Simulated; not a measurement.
**H₂BrO (doublet): B2PLYP, PBE-QIDH, RPA-PBE over a scan of the distance Br1–H2 along a hydrogen transfer, cc-pVDZ**

Aim: run H₂BrO (doublet) with these functionals over a scan of the distance Br1–H2 along a hydrogen transfer, and hold them against the top wave-function level at the same points.

Method: cc-pVDZ, all electrons in the functionals, frozen cores in the correlation of double hybrids and RPA; program: unnamed code, Gaussian basis.

Plan: B2PLYP, PBE-QIDH, RPA-PBE, at 1.321 Å; 1.421 Å; 1.519 Å; 1.616 Å; 1.714 Å; 1.812 Å; 1.910 Å; 2.008 Å; 2.106 Å.

13 further runs of the same task are left out: 6 for a known fault of the program, 6 that didn't finish, 1 set aside as unsound or not needed.

**1. The geometry**

The geometry derives from fragments relaxed apart (PBE0/def2-TZVP) and kept rigid, so it is no stationary point. A hydrogen atom is moved between rigid fragments. No spin-orbit coupling is included. The filled d shell of Br may be among the frozen orbitals whatever the setting's name suggests; the logs give the count.

4 atoms, charge 0, spin multiplicity 2.

Atoms are counted from 1 here; the program's logs count them from 0.

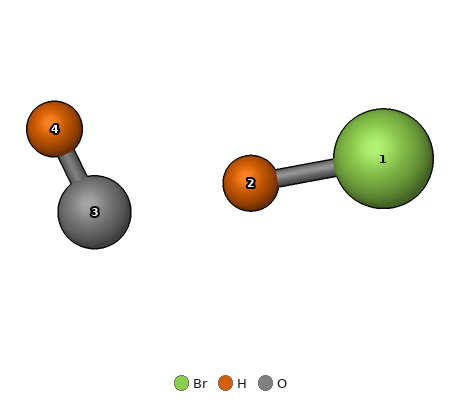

The geometry (bromine green, hydrogen orange, oxygen grey); atoms are numbered from 1 in the order of the file.

No dispersion term is added.

The geometry shown and the zero of energy belong to the point 1.421 Å. The yardstick, UCCSDT(Q), and other wave-function levels (R restricted, U unrestricted, valence and pair active spaces) come from earlier runs.

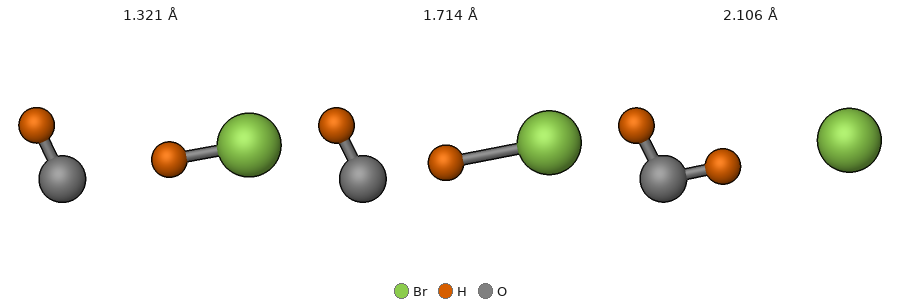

Three points of the scan; sticks are drawn by distance.

**2. B2PLYP, 1.321 Å**

in.yaml

```yaml
crystal:
  periodic: [false, false, false]
  atoms:
    - {symbol: Br, position_ang: [-1.941215, 0.234988, 0.000000]}
    - {symbol: H, position_ang: [-0.620215, 0.234988, 0.000000]}
    - {symbol: O, position_ang: [1.154785, 0.234988, 0.000000]}
    - {symbol: H, position_ang: [1.406644, -0.704963, 0.000000]}
basis:
  gaussian: {orbitals: cc-pVDZ}
magnetization: {spin_polarized: true, initial_magnetization: 1}
hamiltonian: {xc: {name: B2PLYP}}
correlation: {electrons: outside_noble_gas}
```

Command:

```
dft run in.yaml --threads 1 --pin off --events-out ev --progress --plain --max-ram 2393MiB
```

The program printed, shortened:

```text
Functional definition: B2PLYP
  name "B2PLYP"
  cite "Grimme, J. Chem. Phys. 124, 034108 (2006) doi:10.1063/1.2148954"
  cite "Becke, Phys. Rev. A 38, 3098 (1988) doi:10.1103/PhysRevA.38.3098"
  cite "Lee, Yang & Parr, Phys. Rev. B 37, 785 (1988) doi:10.1103/PhysRevB.37.785"
[...]
531 factors; integrals over basis functions are off by at most 1.5e-3 eV
[...]
mean field -72106.64152899 eV, -2649.8702005535 hartree, gradient 2.5e-6 eV, S^2 0.753120; 4 other end points of the search recorded, 0 dependent functions left out
15 core orbitals not correlated: weight in the atoms' cores, before any rotation towards them, 1.000 or more for the frozen orbitals, at most 0.000 for the correlated occupied ones
reference -72106.64162781 eV, -2649.8702041849 hartree; 8, 7 occupied and 28, 29 virtual orbitals, 531 factors
second order -9.08044848 eV of doubles, -0.00000000 eV of singles
Total energy: -72109.09334890 eV, -2649.9603032732 hartree
```

Run time: 8 s. Hardware: 1 thread of Arm Neoverse V1, shared host.

From the report: ⟨S²⟩ of the determinant 0.753 (pure doublet: 0.75).

**3. B2PLYP, 1.421 Å**

in.yaml

```yaml
crystal:
  periodic: [false, false, false]
  atoms:
    - {symbol: Br, position_ang: [-1.966115, 0.234988, 0.000000]}
    - {symbol: H, position_ang: [-0.545515, 0.234988, 0.000000]}
    - {symbol: O, position_ang: [1.129885, 0.234988, 0.000000]}
    - {symbol: H, position_ang: [1.381744, -0.704963, 0.000000]}
basis:
  gaussian: {orbitals: cc-pVDZ}
magnetization: {spin_polarized: true, initial_magnetization: 1}
hamiltonian: {xc: {name: B2PLYP}}
correlation: {electrons: outside_noble_gas}
```

The command is unchanged.

The program printed, shortened:

```text
Functional definition: B2PLYP
  name "B2PLYP"
  cite "Grimme, J. Chem. Phys. 124, 034108 (2006) doi:10.1063/1.2148954"
  cite "Becke, Phys. Rev. A 38, 3098 (1988) doi:10.1103/PhysRevA.38.3098"
  cite "Lee, Yang & Parr, Phys. Rev. B 37, 785 (1988) doi:10.1103/PhysRevB.37.785"
[...]
533 factors; integrals over basis functions are off by at most 1.5e-3 eV
[...]
mean field -72106.81063691 eV, -2649.8764151547 hartree, gradient 7.1e-6 eV, S^2 0.753274; 4 other end points of the search recorded, 0 dependent functions left out
15 core orbitals not correlated: weight in the atoms' cores, before any rotation towards them, 1.000 or more for the frozen orbitals, at most 0.000 for the correlated occupied ones
reference -72106.81073527 eV, -2649.8764187695 hartree; 8, 7 occupied and 28, 29 virtual orbitals, 533 factors
second order -9.15979871 eV of doubles, -0.00000000 eV of singles
Total energy: -72109.28388093 eV, -2649.9673051959 hartree
```

It took 8.5 s on 1 thread of Arm Neoverse V1, shared host.

From the report: ⟨S²⟩ of the determinant 0.753 (pure doublet: 0.75).

**4. B2PLYP, 1.519 Å**

in.yaml

```yaml
crystal:
  periodic: [false, false, false]
  atoms:
    - {symbol: Br, position_ang: [-1.990715, 0.234988, 0.000000]}
    - {symbol: H, position_ang: [-0.471715, 0.234988, 0.000000]}
    - {symbol: O, position_ang: [1.105285, 0.234988, 0.000000]}
    - {symbol: H, position_ang: [1.357144, -0.704963, 0.000000]}
basis:
  gaussian: {orbitals: cc-pVDZ}
magnetization: {spin_polarized: true, initial_magnetization: 1}
hamiltonian: {xc: {name: B2PLYP}}
correlation: {electrons: outside_noble_gas}
```

The command is unchanged.

The program printed, shortened:

```text
Functional definition: B2PLYP
  name "B2PLYP"
  cite "Grimme, J. Chem. Phys. 124, 034108 (2006) doi:10.1063/1.2148954"
  cite "Becke, Phys. Rev. A 38, 3098 (1988) doi:10.1103/PhysRevA.38.3098"
  cite "Lee, Yang & Parr, Phys. Rev. B 37, 785 (1988) doi:10.1103/PhysRevB.37.785"
[...]
531 factors; integrals over basis functions are off by at most 1.5e-3 eV
[...]
mean field -72106.72849003 eV, -2649.8733963125 hartree, gradient 6.8e-6 eV, S^2 0.753503; 5 other end points of the search recorded, 0 dependent functions left out
15 core orbitals not correlated: weight in the atoms' cores, before any rotation towards them, 1.000 or more for the frozen orbitals, at most 0.000 for the correlated occupied ones
reference -72106.72858801 eV, -2649.8733999133 hartree; 8, 7 occupied and 28, 29 virtual orbitals, 531 factors
second order -9.24391298 eV of doubles, -0.00000000 eV of singles
Total energy: -72109.22444452 eV, -2649.9651209481 hartree
```

Wall time 9 s (1 thread of Arm Neoverse V1, shared host).

From the report: ⟨S²⟩ of the determinant 0.754 (pure doublet: 0.75).

From 1.421 Å: +1.4 kcal/mol.

**5. B2PLYP, 1.616 Å**

in.yaml

```yaml
crystal:
  periodic: [false, false, false]
  atoms:
    - {symbol: Br, position_ang: [-2.014965, 0.234988, 0.000000]}
    - {symbol: H, position_ang: [-0.398965, 0.234988, 0.000000]}
    - {symbol: O, position_ang: [1.081035, 0.234988, 0.000000]}
    - {symbol: H, position_ang: [1.332894, -0.704963, 0.000000]}
basis:
  gaussian: {orbitals: cc-pVDZ}
magnetization: {spin_polarized: true, initial_magnetization: 1}
hamiltonian: {xc: {name: B2PLYP}}
correlation: {electrons: outside_noble_gas}
```

Same command.

The program printed, shortened:

```text
Functional definition: B2PLYP
  name "B2PLYP"
  cite "Grimme, J. Chem. Phys. 124, 034108 (2006) doi:10.1063/1.2148954"
  cite "Becke, Phys. Rev. A 38, 3098 (1988) doi:10.1103/PhysRevA.38.3098"
  cite "Lee, Yang & Parr, Phys. Rev. B 37, 785 (1988) doi:10.1103/PhysRevB.37.785"
[...]
531 factors; integrals over basis functions are off by at most 1.6e-3 eV
[...]
mean field -72106.51928586 eV, -2649.8657082010 hartree, gradient 1.1e-6 eV, S^2 0.753807; 5 other end points of the search recorded, 0 dependent functions left out
15 core orbitals not correlated: weight in the atoms' cores, before any rotation towards them, 1.000 or more for the frozen orbitals, at most 0.000 for the correlated occupied ones
reference -72106.51938357 eV, -2649.8657117921 hartree; 8, 7 occupied and 28, 29 virtual orbitals, 531 factors
second order -9.32578457 eV of doubles, -0.00000000 eV of singles
Total energy: -72109.03734541 eV, -2649.9582451828 hartree
```

Wall time 10 s (1 thread of Arm Neoverse V1, shared host).

From the report: ⟨S²⟩ of the determinant 0.754 (pure doublet: 0.75).

From 1.421 Å: +5.7 kcal/mol.

**6. B2PLYP, 1.714 Å**

in.yaml

```yaml
crystal:
  periodic: [false, false, false]
  atoms:
    - {symbol: Br, position_ang: [-2.039465, 0.234988, 0.000000]}
    - {symbol: H, position_ang: [-0.325465, 0.234988, 0.000000]}
    - {symbol: O, position_ang: [1.056535, 0.234988, 0.000000]}
    - {symbol: H, position_ang: [1.308394, -0.704963, 0.000000]}
basis:
  gaussian: {orbitals: cc-pVDZ}
magnetization: {spin_polarized: true, initial_magnetization: 1}
hamiltonian: {xc: {name: B2PLYP}}
correlation: {electrons: outside_noble_gas}
```

Launched as before.

The program printed, shortened:

```text
Functional definition: B2PLYP
  name "B2PLYP"
  cite "Grimme, J. Chem. Phys. 124, 034108 (2006) doi:10.1063/1.2148954"
  cite "Becke, Phys. Rev. A 38, 3098 (1988) doi:10.1103/PhysRevA.38.3098"
  cite "Lee, Yang & Parr, Phys. Rev. B 37, 785 (1988) doi:10.1103/PhysRevB.37.785"
[...]
532 factors; integrals over basis functions are off by at most 1.8e-3 eV
[...]
mean field -72106.35020770 eV, -2649.8594946934 hartree, gradient 5.3e-6 eV, S^2 0.790032; 9 other end points of the search recorded, 0 dependent functions left out
15 core orbitals not correlated: weight in the atoms' cores, before any rotation towards them, 1.000 or more for the frozen orbitals, at most 0.000 for the correlated occupied ones
reference -72106.35030712 eV, -2649.8594983471 hartree; 8, 7 occupied and 28, 29 virtual orbitals, 532 factors
second order -9.86914718 eV of doubles, -0.00000000 eV of singles
Total energy: -72109.01497686 eV, -2649.9574231538 hartree
```

Wall time 12 s (1 thread of Arm Neoverse V1, shared host).

From the report: ⟨S²⟩ of the determinant 0.790 (pure doublet: 0.75).

From 1.421 Å: +6.2 kcal/mol.

**7. B2PLYP, 1.812 Å**

in.yaml

```yaml
crystal:
  periodic: [false, false, false]
  atoms:
    - {symbol: Br, position_ang: [-2.063965, 0.234988, 0.000000]}
    - {symbol: H, position_ang: [-0.251965, 0.234988, 0.000000]}
    - {symbol: O, position_ang: [1.032035, 0.234988, 0.000000]}
    - {symbol: H, position_ang: [1.283894, -0.704963, 0.000000]}
basis:
  gaussian: {orbitals: cc-pVDZ}
magnetization: {spin_polarized: true, initial_magnetization: 1}
hamiltonian: {xc: {name: B2PLYP}}
correlation: {electrons: outside_noble_gas}
```

Same command.

The program printed, shortened:

```text
Functional definition: B2PLYP
  name "B2PLYP"
  cite "Grimme, J. Chem. Phys. 124, 034108 (2006) doi:10.1063/1.2148954"
  cite "Becke, Phys. Rev. A 38, 3098 (1988) doi:10.1103/PhysRevA.38.3098"
  cite "Lee, Yang & Parr, Phys. Rev. B 37, 785 (1988) doi:10.1103/PhysRevB.37.785"
[...]
534 factors; integrals over basis functions are off by at most 1.8e-3 eV
[...]
mean field -72106.42897801 eV, -2649.8623894487 hartree, gradient 2.0e-6 eV, S^2 0.794629; 10 other end points of the search recorded, 0 dependent functions left out
15 core orbitals not correlated: weight in the atoms' cores, before any rotation towards them, 1.000 or more for the frozen orbitals, at most 0.000 for the correlated occupied ones
reference -72106.42907747 eV, -2649.8623931038 hartree; 8, 7 occupied and 28, 29 virtual orbitals, 534 factors
second order -10.14739753 eV of doubles, -0.00000000 eV of singles
Total energy: -72109.16887480 eV, -2649.9630787987 hartree
```

It took 11 s on 1 thread of Arm Neoverse V1, shared host.

From the report: ⟨S²⟩ of the determinant 0.795 (pure doublet: 0.75).

From 1.421 Å: +2.7 kcal/mol.

**8. B2PLYP, 1.910 Å**

in.yaml

```yaml
crystal:
  periodic: [false, false, false]
  atoms:
    - {symbol: Br, position_ang: [-2.088465, 0.234988, 0.000000]}
    - {symbol: H, position_ang: [-0.178465, 0.234988, 0.000000]}
    - {symbol: O, position_ang: [1.007535, 0.234988, 0.000000]}
    - {symbol: H, position_ang: [1.259394, -0.704963, 0.000000]}
basis:
  gaussian: {orbitals: cc-pVDZ}
magnetization: {spin_polarized: true, initial_magnetization: 1}
hamiltonian: {xc: {name: B2PLYP}}
correlation: {electrons: outside_noble_gas}
```

Same command.

The program printed, shortened:

```text
Functional definition: B2PLYP
  name "B2PLYP"
  cite "Grimme, J. Chem. Phys. 124, 034108 (2006) doi:10.1063/1.2148954"
  cite "Becke, Phys. Rev. A 38, 3098 (1988) doi:10.1103/PhysRevA.38.3098"
  cite "Lee, Yang & Parr, Phys. Rev. B 37, 785 (1988) doi:10.1103/PhysRevB.37.785"
[...]
532 factors; integrals over basis functions are off by at most 1.7e-3 eV
[...]
mean field -72106.74425435 eV, -2649.8739756407 hartree, gradient 1.5e-6 eV, S^2 0.774712; 9 other end points of the search recorded, 0 dependent functions left out
15 core orbitals not correlated: weight in the atoms' cores, before any rotation towards them, 1.000 or more for the frozen orbitals, at most 0.000 for the correlated occupied ones
reference -72106.74435408 eV, -2649.8739793055 hartree; 8, 7 occupied and 28, 29 virtual orbitals, 532 factors
second order -10.24857569 eV of doubles, -0.00000000 eV of singles
Total energy: -72109.51146951 eV, -2649.9756689221 hartree
```

Run time: 12 s. Hardware: 1 thread of Arm Neoverse V1, shared host.

From the report: ⟨S²⟩ of the determinant 0.775 (pure doublet: 0.75).

From 1.421 Å: -5.2 kcal/mol.

**9. B2PLYP, 2.008 Å**

in.yaml

```yaml
crystal:
  periodic: [false, false, false]
  atoms:
    - {symbol: Br, position_ang: [-2.112965, 0.234988, 0.000000]}
    - {symbol: H, position_ang: [-0.104965, 0.234988, 0.000000]}
    - {symbol: O, position_ang: [0.983035, 0.234988, 0.000000]}
    - {symbol: H, position_ang: [1.234894, -0.704963, 0.000000]}
basis:
  gaussian: {orbitals: cc-pVDZ}
magnetization: {spin_polarized: true, initial_magnetization: 1}
hamiltonian: {xc: {name: B2PLYP}}
correlation: {electrons: outside_noble_gas}
```

Same command.

The program printed, shortened:

```text
Functional definition: B2PLYP
  name "B2PLYP"
  cite "Grimme, J. Chem. Phys. 124, 034108 (2006) doi:10.1063/1.2148954"
  cite "Becke, Phys. Rev. A 38, 3098 (1988) doi:10.1103/PhysRevA.38.3098"
  cite "Lee, Yang & Parr, Phys. Rev. B 37, 785 (1988) doi:10.1103/PhysRevB.37.785"
[...]
531 factors; integrals over basis functions are off by at most 1.6e-3 eV
[...]
mean field -72107.17617469 eV, -2649.8898484205 hartree, gradient 8.1e-7 eV, S^2 0.752921; 5 other end points of the search recorded, 0 dependent functions left out
15 core orbitals not correlated: weight in the atoms' cores, before any rotation towards them, 1.000 or more for the frozen orbitals, at most 0.000 for the correlated occupied ones
reference -72107.17628051 eV, -2649.8898523092 hartree; 8, 7 occupied and 28, 29 virtual orbitals, 531 factors
second order -9.99753502 eV of doubles, -0.00000000 eV of singles
Total energy: -72109.87561497 eV, -2649.9890510208 hartree
```

Run time: 17 s. Hardware: 1 thread of Arm Neoverse V1, shared host.

From the report: ⟨S²⟩ of the determinant 0.753 (pure doublet: 0.75).

From 1.421 Å: -13.6 kcal/mol.

**10. B2PLYP, 2.106 Å**

in.yaml

```yaml
crystal:
  periodic: [false, false, false]
  atoms:
    - {symbol: Br, position_ang: [-2.137465, 0.234988, 0.000000]}
    - {symbol: H, position_ang: [-0.031465, 0.234988, 0.000000]}
    - {symbol: O, position_ang: [0.958535, 0.234988, 0.000000]}
    - {symbol: H, position_ang: [1.210394, -0.704963, 0.000000]}
basis:
  gaussian: {orbitals: cc-pVDZ}
magnetization: {spin_polarized: true, initial_magnetization: 1}
hamiltonian: {xc: {name: B2PLYP}}
correlation: {electrons: outside_noble_gas}
```

Same command.

The program printed, shortened:

```text
Functional definition: B2PLYP
  name "B2PLYP"
  cite "Grimme, J. Chem. Phys. 124, 034108 (2006) doi:10.1063/1.2148954"
  cite "Becke, Phys. Rev. A 38, 3098 (1988) doi:10.1103/PhysRevA.38.3098"
  cite "Lee, Yang & Parr, Phys. Rev. B 37, 785 (1988) doi:10.1103/PhysRevB.37.785"
[...]
531 factors; integrals over basis functions are off by at most 1.4e-3 eV
[...]
mean field -72107.55382478 eV, -2649.9037268051 hartree, gradient 2.1e-8 eV, S^2 0.752867; 5 other end points of the search recorded, 0 dependent functions left out
15 core orbitals not correlated: weight in the atoms' cores, before any rotation towards them, 1.000 or more for the frozen orbitals, at most 0.000 for the correlated occupied ones
reference -72107.55392971 eV, -2649.9037306613 hartree; 8, 7 occupied and 28, 29 virtual orbitals, 531 factors
second order -9.80069485 eV of doubles, -0.00000000 eV of singles
Total energy: -72110.20011732 eV, -2650.0009762623 hartree
```

It took 10 s on 1 thread of Arm Neoverse V1, shared host.

From the report: ⟨S²⟩ of the determinant 0.753 (pure doublet: 0.75).

From 1.421 Å: -21.1 kcal/mol.

[end of part 1 of 3]
